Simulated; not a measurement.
# GdCd₃: which moments are parallel?

GdCd₃ (space group P6₃/mmc, No. 194). Collinear spins, PBEsol+U. Arrows show the moments; their direction in space is only a way to draw them. Other atoms are drawn small. Thin lines mark a cell that repeats in the calculation.

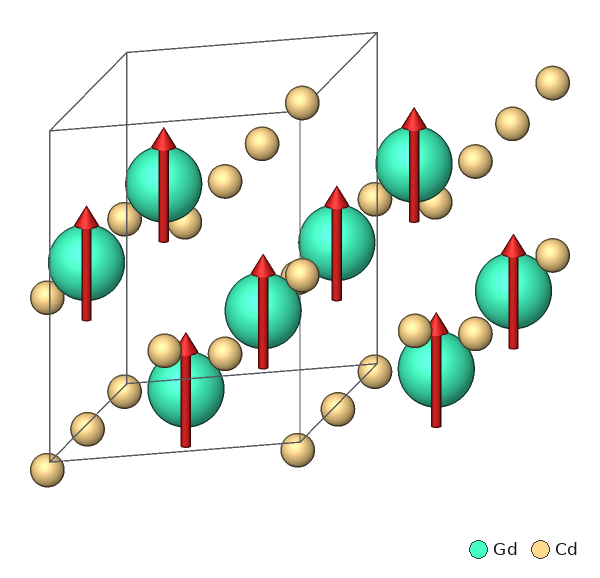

The Gd atoms carry 7.19 μB each, as the program attributes them to the atoms. All Gd moments point the same way: the order is ferromagnetic. One run doesn't tell whether another order has a lower energy.

Run time: 38 s on 4 threads of Arm Neoverse V2, shared host (SCF, PBEsol+U, spin-polarised, GdCd3, 8 atoms, k-mesh 8×8×10, cutoff 420 eV).
